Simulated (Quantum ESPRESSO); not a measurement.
# Monolayer InSe: surface electronic structure, part 5 of 6

Wanted: the bands by layer, the work function or ionisation potential, and valence spectra of monolayer InSe.

What experiments report for this system:
- Band energy, splitting at Gamma between upper valence band v and v1 (±3/2): 300 meV (micro-ARPES; exfoliated monolayer under graphene; 100 K; Graphene-covered monolayer; large uncertainty). “Indirect to direct gap crossover in two-dimensional InSe revealed by ARPES”, 2019, arxiv:1901.06943.

Quantum ESPRESSO 7.5; DFT, PBEsol, plane waves, ultrasoft GBRV pseudopotentials, scalar-relativistic (the session's first sound run).

So far. Step 2 (The crystal that the slab is cut from): At this level the gap is 0.32 eV on the k-mesh of the self-consistent run, which can miss the band edges.

## (7) With spin–orbit coupling: self-consistent run

This step: DFT, PBEsol, plane waves, norm-conserving PseudoDojo pseudopotentials, with spin-orbit coupling (Quantum ESPRESSO 7.5).

Spin–orbit coupling splits and shifts levels of heavy atoms, so the bands are solved again with spinors.

scf.in

```
&control
  calculation = 'scf'
  prefix = 'pes'
  outdir = './tmp'
  pseudo_dir = './pp'
  tprnfor = .true.
/
&system
  ibrav = 0
  nat = 4
  ntyp = 2
  ecutwfc = 86.0
  ecutrho = 344.0
  occupations = 'smearing'
  nbnd = 74
  smearing = 'fd'
  degauss = 0.00147
  noncolin = .true.
  lspinorb = .true.
/
&electrons
  conv_thr = 2.4e-08
  mixing_beta = 0.3
  electron_maxstep = 120
  mixing_mode = 'local-TF'
/
ATOMIC_SPECIES
Se 78.9710 Se.upf
In 114.8180 In.upf
CELL_PARAMETERS angstrom
 3.999999720 0.000000000 0.000000000
 -1.999999860 3.464099750 0.000000000
 0.000000000 0.000000000 20.357710560
ATOMIC_POSITIONS crystal
Se 0.333333330 0.666666670 0.630373120
In 0.666666670 0.333333330 0.567715500
In 0.666666670 0.333333330 0.432348150
Se 0.333333330 0.666666670 0.369729060
K_POINTS automatic
6 6 1 0 0 0
```

The run is started by

```console
OMP_NUM_THREADS=1 mpirun -n 4 pw.x -nk 4 -in scf.in > scf.out
```

The log of the run:

```text
[banner, memory and clock lines left out]
Program PWSCF v.7.5 starts

          URL

     Message from routine setup:
     using ibrav=0 with symmetry is DISCOURAGED, use correct ibrav instead

     G-vector sticks info

     bravais-lattice index     =            0
     lattice parameter (alat)  =       7.5589  a.u.
     unit-cell volume          =    1903.6008 (a.u.)^3
     number of atoms/cell      =            4
     number of atomic types    =            2
     number of electrons       =        58.00
     number of Kohn-Sham states=           74
     kinetic-energy cutoff     =      86.0000  Ry
     charge density cutoff     =     344.0000  Ry
     scf convergence threshold =      2.4E-08
     mixing beta               =       0.3000
     number of iterations used =            8  local-TF  mixing
     Exchange-correlation= PBESOL
                           (   1   4  10   8   0   0   0)
     Non magnetic calculation with spin-orbit

     celldm(1)=   7.558904  celldm(2)=   0.000000  celldm(3)=   0.000000
     celldm(4)=   0.000000  celldm(5)=   0.000000  celldm(6)=   0.000000

     crystal axes: (cart. coord. in units of alat)
               a(1) = (   1.000000   0.000000   0.000000 )
               a(2) = (  -0.500000   0.866025   0.000000 )
               a(3) = (   0.000000   0.000000   5.089428 )

     reciprocal axes: (cart. coord. in units 2 pi/alat)
               b(1) = (  1.000000  0.577351 -0.000000 )
               b(2) = (  0.000000  1.154701  0.000000 )
               b(3) = (  0.000000 -0.000000  0.196486 )

     PseudoPot. # 1 for Se read from file:
     ./pp/Se.upf
     Pseudo is Norm-conserving + core correction, Zval = 16.0
     Generated using ONCVPSP code by D. R. Hamann
     Using radial grid of 1214 points, 10 beta functions with:
                l(1) =   0
                l(2) =   0
                l(3) =   1
                l(4) =   1
                l(5) =   1
                l(6) =   1
                l(7) =   2
                l(8) =   2
                l(9) =   2
               l(10) =   2

     PseudoPot. # 2 for In read from file:
     ./pp/In.upf
     Pseudo is Norm-conserving + core correction, Zval = 13.0
     Generated using ONCVPSP code by D. R. Hamann
     Using radial grid of 1986 points, 10 beta functions with:
                l(1) =   0
                l(2) =   0
                l(3) =   1
                l(4) =   1
                l(5) =   1
                l(6) =   1
                l(7) =   2
                l(8) =   2
                l(9) =   2
               l(10) =   2

     atomic species   valence    mass     pseudopotential
     Se               16.00    78.97100     Se( 1.00)
     In               13.00   114.81800     In( 1.00)

      6 Sym. Ops. (no inversion) found

   Cartesian axes

     site n.     atom                  positions (alat units)
         1        Se     tau(   1) = (  -0.0000000   0.5773500   3.2082386  )
         2        In     tau(   2) = (   0.5000000   0.2886750   2.8893472  )
         3        In     tau(   3) = (   0.5000000   0.2886750   2.2004048  )
         4        Se     tau(   4) = (  -0.0000000   0.5773500   1.8817094  )

     number of k points=     7  Fermi-Dirac smearing, width (Ry)=  0.0015
                       cart. coord. in units 2pi/alat
        k(    1) = (   0.0000000   0.0000000   0.0000000), wk =   0.0277778
        k(    2) = (   0.0000000   0.1924502   0.0000000), wk =   0.1666667
        k(    3) = (   0.0000000   0.3849004   0.0000000), wk =   0.1666667
        k(    4) = (   0.0000000  -0.5773505   0.0000000), wk =   0.0833333
        k(    5) = (   0.1666667   0.2886753   0.0000000), wk =   0.1666667
        k(    6) = (   0.1666667   0.4811254   0.0000000), wk =   0.3333333
        k(    7) = (   0.3333333   0.5773505   0.0000000), wk =   0.0555556

     Dense  grid:   205187 G-vectors     FFT dimensions: (  45,  45, 240)

     Initial potential from superposition of free atoms

     starting charge      57.9928, renormalised to      58.0000

     negative rho (up, down):  1.985E-05 0.000E+00
     Starting wfcs are   72 randomized atomic wfcs +    2 random wfcs

     per-process dynamical memory:   430.2 Mb

     Self-consistent Calculation

     iteration #  1     ecut=    86.00 Ry     beta= 0.30
     Davidson diagonalization with overlap
     ethr =  1.00E-02,  avg # of iterations =  5.4

     Threshold (ethr) on eigenvalues was too large:
     Diagonalizing with lowered threshold

     Davidson diagonalization with overlap
     ethr =  2.20E-04,  avg # of iterations =  7.6

     total energy              =    -749.57011091 Ry
     estimated scf accuracy    <       0.12330459 Ry

     iteration #  2     ecut=    86.00 Ry     beta= 0.30
     Davidson diagonalization with overlap
     ethr =  2.13E-04,  avg # of iterations =  1.1

     negative rho (up, down):  6.906E-06 0.000E+00

     total energy              =    -749.54062309 Ry
     estimated scf accuracy    <       0.07196550 Ry

     iteration #  3     ecut=    86.00 Ry     beta= 0.30
     Davidson diagonalization with overlap
     ethr =  1.24E-04,  avg # of iterations =  5.1

     total energy              =    -749.55167884 Ry
     estimated scf accuracy    <       0.00147026 Ry

     iteration #  4     ecut=    86.00 Ry     beta= 0.30
     Davidson diagonalization with overlap
     ethr =  2.53E-06,  avg # of iterations = 13.3

     total energy              =    -749.55184615 Ry
     estimated scf accuracy    <       0.00039109 Ry

     iteration #  5     ecut=    86.00 Ry     beta= 0.30
     Davidson diagonalization with overlap
     ethr =  6.74E-07,  avg # of iterations =  4.6

     total energy              =    -749.55186232 Ry
     estimated scf accuracy    <       0.00007753 Ry

     iteration #  6     ecut=    86.00 Ry     beta= 0.30
     Davidson diagonalization with overlap
     ethr =  1.34E-07,  avg # of iterations =  2.6

     total energy              =    -749.55186742 Ry
     estimated scf accuracy    <       0.00003415 Ry

     iteration #  7     ecut=    86.00 Ry     beta= 0.30
     Davidson diagonalization with overlap
     ethr =  5.89E-08,  avg # of iterations =  4.1

     total energy              =    -749.55187634 Ry
     estimated scf accuracy    <       0.00001805 Ry

     iteration #  8     ecut=    86.00 Ry     beta= 0.30
     Davidson diagonalization with overlap
     ethr =  3.11E-08,  avg # of iterations =  2.3

     negative rho (up, down):  2.902E-07 0.000E+00

     total energy              =    -749.55188083 Ry
     estimated scf accuracy    <       0.00000881 Ry

     iteration #  9     ecut=    86.00 Ry     beta= 0.30
     Davidson diagonalization with overlap
     ethr =  1.52E-08,  avg # of iterations =  6.6

     negative rho (up, down):  3.100E-05 0.000E+00

     total energy              =    -749.55188447 Ry
     estimated scf accuracy    <       0.00000187 Ry

     iteration # 10     ecut=    86.00 Ry     beta= 0.30
     Davidson diagonalization with overlap
     ethr =  3.22E-09,  avg # of iterations =  7.0

     negative rho (up, down):  2.768E-06 0.000E+00

     total energy              =    -749.55188446 Ry
     estimated scf accuracy    <       0.00000124 Ry

     iteration # 11     ecut=    86.00 Ry     beta= 0.30
     Davidson diagonalization with overlap
     ethr =  2.13E-09,  avg # of iterations =  2.0

     negative rho (up, down):  2.400E-07 0.000E+00

     total energy              =    -749.55188448 Ry
     estimated scf accuracy    <       0.00000008 Ry

     iteration # 12     ecut=    86.00 Ry     beta= 0.30
     Davidson diagonalization with overlap
     ethr =  1.31E-10,  avg # of iterations =  3.4

     End of self-consistent calculation

          k = 0.0000 0.0000 0.0000 ( 25661 PWs)   bands (ev):

   -47.9872 -47.9872 -47.9851 -47.9851 -47.9407 -47.9407 -47.9388 -47.9388
   -47.1025 -47.1025 -47.1004 -47.1004 -47.0627 -47.0627 -47.0607 -47.0607
   -47.0426 -47.0426 -47.0408 -47.0408 -15.0528 -15.0528 -14.9613 -14.9613
   -14.9426 -14.9426 -14.9397 -14.9397 -14.1921 -14.1921 -14.1653 -14.1653
   -14.1318 -14.1318 -14.0699 -14.0699 -14.0262 -14.0262 -13.9620 -13.9620
   -13.3645 -13.3645 -13.1934 -13.1934  -6.1683  -6.1683  -3.7747  -3.7747
    -1.3483  -1.3483  -1.3296  -1.3296  -1.0516  -1.0516  -0.9709  -0.9709
    -0.7226  -0.7226   0.9129   0.9129   2.0489   2.0489   4.1266   4.1266
     4.5072   4.5072   4.9193   4.9193   5.0276   5.0276   5.4605   5.4605
     5.7848   5.7848

          k = 0.0000 0.1925 0.0000 ( 25583 PWs)   bands (ev):

   -47.9872 -47.9872 -47.9851 -47.9851 -47.9407 -47.9407 -47.9388 -47.9388
   -47.1025 -47.1025 -47.1004 -47.1004 -47.0627 -47.0627 -47.0607 -47.0607
   -47.0426 -47.0426 -47.0407 -47.0407 -15.0678 -15.0669 -14.9789 -14.9788
   -14.9718 -14.9707 -14.9333 -14.9329 -14.2840 -14.2826 -14.1941 -14.1936
   -14.1407 -14.1403 -14.0723 -14.0720 -14.0136 -14.0135 -13.9404 -13.9404
   -13.0728 -13.0721 -12.9239 -12.9235  -6.0391  -6.0391  -3.9389  -3.9388
    -2.4702  -2.4688  -2.1928  -2.1915  -1.5118  -1.5112  -1.4116  -1.4109
[...]
6.2504   6.2508

          k = 0.0000 0.3849 0.0000 ( 25621 PWs)   bands (ev):

[...]
6.7996   6.7997

          k = 0.0000-0.5774 0.0000 ( 25640 PWs)   bands (ev):

[...]
7.2134   7.3430

          k = 0.1667 0.2887 0.0000 ( 25615 PWs)   bands (ev):

[...]
6.2131   6.2567

          k = 0.1667 0.4811 0.0000 ( 25649 PWs)   bands (ev):

[...]
6.8782   6.8935

          k = 0.3333 0.5774 0.0000 ( 25647 PWs)   bands (ev):

[...]
-47.1023 -47.1023 -47.1002 -47.1002 -47.0627 -47.0627 -47.0608 -47.0607
   -47.0425 -47.0425 -47.0407 -47.0407 -15.1293 -15.1088 -15.1083 -15.0942
   -15.0256 -14.9473 -14.9157 -14.9064 -14.4611 -14.2922 -14.2900 -14.2880
   -14.1737 -14.0781 -14.0586 -14.0586 -14.0170 -14.0109 -13.8970 -13.8868
   -11.9884 -11.9620 -11.9057 -11.8944  -6.2630  -6.1995  -5.4930  -5.3903
    -3.9554  -3.9107  -3.6347  -3.5532  -2.5427  -2.4699  -2.0428  -1.9864
    -1.8847  -1.7922   1.7809   1.8014   2.4507   2.5889   3.2867   3.3842
     4.2918   4.3872   5.6959   5.8523   6.7591   6.8830   6.9673   7.0073
     7.3568   7.3716

     the Fermi energy is     0.1661 ev

!    total energy              =    -749.55188450 Ry
     estimated scf accuracy    <       0.00000001 Ry
     smearing contrib. (-TS)   =       0.00000000 Ry
     internal energy E=F+TS    =    -749.55188450 Ry

     The total energy is F=E-TS. E is the sum of the following terms:
     one-electron contribution =   -2524.26628128 Ry
     hartree contribution      =    1270.08047388 Ry
     xc contribution           =    -175.09060719 Ry
     ewald contribution        =     679.72453009 Ry

     convergence has been achieved in  12 iterations

     Forces acting on atoms (cartesian axes, Ry/au):

     atom    1 type  1   force =     0.00000000    0.00000000    0.00229542
     atom    2 type  2   force =     0.00000000   -0.00000000    0.00187494
     atom    3 type  2   force =     0.00000000    0.00000000   -0.00166925
     atom    4 type  1   force =     0.00000000    0.00000000   -0.00250112

     Total force =     0.004222     Total SCF correction =     0.000520
     SCF correction compared to forces is large: reduce conv_thr to get better values

     XML data file, charge density, pseudopotentials, collected wavefunctions

                                        0.00s GPU  (     140 calls)
```

It took 3.1 min on 4 MPI ranks of Intel Xeon Platinum 8488C (Sapphire Rapids), shared host; 12 min of CPU time.

This step gave:

* free energy: -10198.1729 eV
* Fermi energy: 0.1661 eV
* gap on the k-mesh: 1.602 eV

## (8) With spin–orbit coupling: planar potential

pp.x writes the bare plus Hartree potential and average.x takes its planar mean, whose flat part in the vacuum is the vacuum level.

pp.in

```
&inputpp
  prefix = 'pes'
  outdir = './tmp'
  filplot = 'v.dat'
  plot_num = 11
/
```

average.in

```
1
v.dat
1.0
400
3
3.779
```

The run is started by

```console
OMP_NUM_THREADS=1 pp.x -in pp.in > pp.out
OMP_NUM_THREADS=1 average.x < average.in > average.out
```

The log of the run:

```text
[banner, memory and clock lines left out]
Program POST-PROC v.7.5 starts

          URL

     ./tmp/pes.save/

     IMPORTANT: XC functional enforced from input :
     Exchange-correlation= PBESOL
                           (   1   4  10   8   0   0   0)
     Any further DFT definition will be discarded
     Please, verify this is what you really want

     G-vector sticks info

     Calling punch_plot, plot_num =  11
     Writing data to file  v.dat
     Message from routine chdens:
     namelist plot not found or invalid, exiting
```

The job ended after 3.5 s (1 MPI rank).

This step gave:

```
ionisation potential, upper face                                    : 5.973 eV
upper vacuum level less the lowest empty level (Kohn–Sham affinity) : 4.371 eV
ionisation potential, lower face                                    : 5.973 eV
```

The planar mean, electrostatic potential oscillates, so the rows of the table below give means over windows of 1 Å about each position, cut where the curve ends. Its maxima inside the range that stand out by 2 % of the span (Å: eV): 8.1: -6.31, 10.2: 3.13, 12.3: -6.29. Its minima: 7.6: -8.11, 8.8: -10.8, 11.6: -10.8, 12.8: -8.10.

From the valence-band maximum. Table of planar mean, electrostatic potential by z; means over each step:

| z (Å) | planar mean, electrostatic potential (eV) |
| --- | --- |
| 0 | 5.97 |
| 1 | 5.97 |
| 2 | 5.97 |
| 3 | 5.97 |
| 4 | 5.97 |
| 5 | 5.94 |
| 6 | 5.39 |
| 7 | -1.58 |
| 8 | -7.31 |
| 9 | -7.72 |
| 10 | 2.15 |
| 11 | -3.69 |
| 12 | -8.20 |
| 13 | -5.37 |
| 14 | 4.28 |
| 15 | 5.89 |
| 16 | 5.97 |
| 17 | 5.97 |
| 18 | 5.97 |
| 19 | 5.97 |
| 20 | 5.97 |

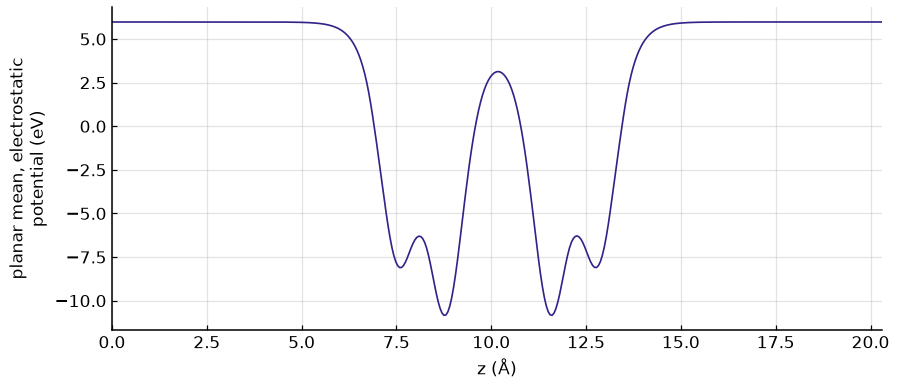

Planar mean, electrostatic potential against z.

[end of part 5 of 6]

[Logs are printed without paths, hosts, clocks, repeated set-up lines and the standing remarks that a program may print on its own settings, such as how far it seeks lower states.]

[Hosts, paths, dates, database ids (printed as entryN), source tags and the programs' standing remarks are cut or masked in the printed files.]

[Maps of the electrostatic potential energy from the unnamed code leave out the sawtooth potential of an applied field or a dipole correction, so their vacuum need not be flat; work functions include it.]
